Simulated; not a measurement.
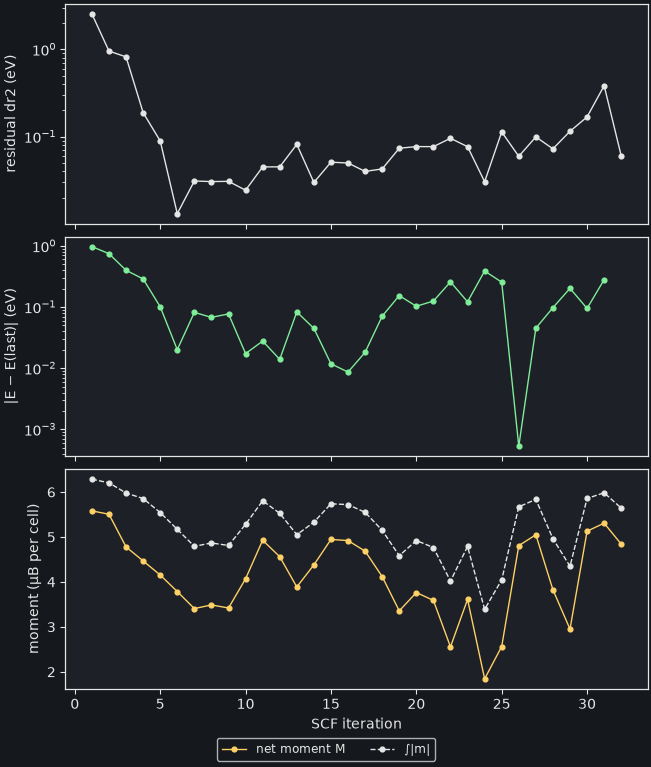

The plot shows the SCF iterations of a calculation: density residual dr2, distance of the Harris–Foulkes energy from its last value, magnetic moments. dr2 is the charge part; the magnetisation has a residual of its own.

System: Co$_{3}$W (Pm-3m, 4 atoms in the cell).
Method: DFT r2SCAN, scalar-relativistic, plane waves, PAW; cutoff 500 eV, 12×12×12 k-mesh, Gaussian smearing of 0.1 eV, collinear spins.

Was self-consistency reached?

It did not finish: the time limit cut it off after 32 iterations. The residual wanders between about 0.03 and 0.4 over the last 11 steps, with no lasting fall. The program keeps the magnetisation out of the quasi-Newton mixer until iteration 2 and then restarts the mixer with it.

Read the residual at the first and at the last step drawn.

It starts near 2.5 and ends near 0.06 eV.

What happens to the magnetisation?

The net moment doesn't settle. Over the last points it still swings between 3.0 and 5.3 μB per cell.

Run time: the r2SCAN single point behind this (4 atoms in its input) was stopped at its time limit after 4.1 min of wall time on one thread of Intel Xeon at 2.5 GHz (Skylake/Cascade Lake), with a peak memory of 0.76 GiB. The host was shared, so the time is rough. The program was a development build.
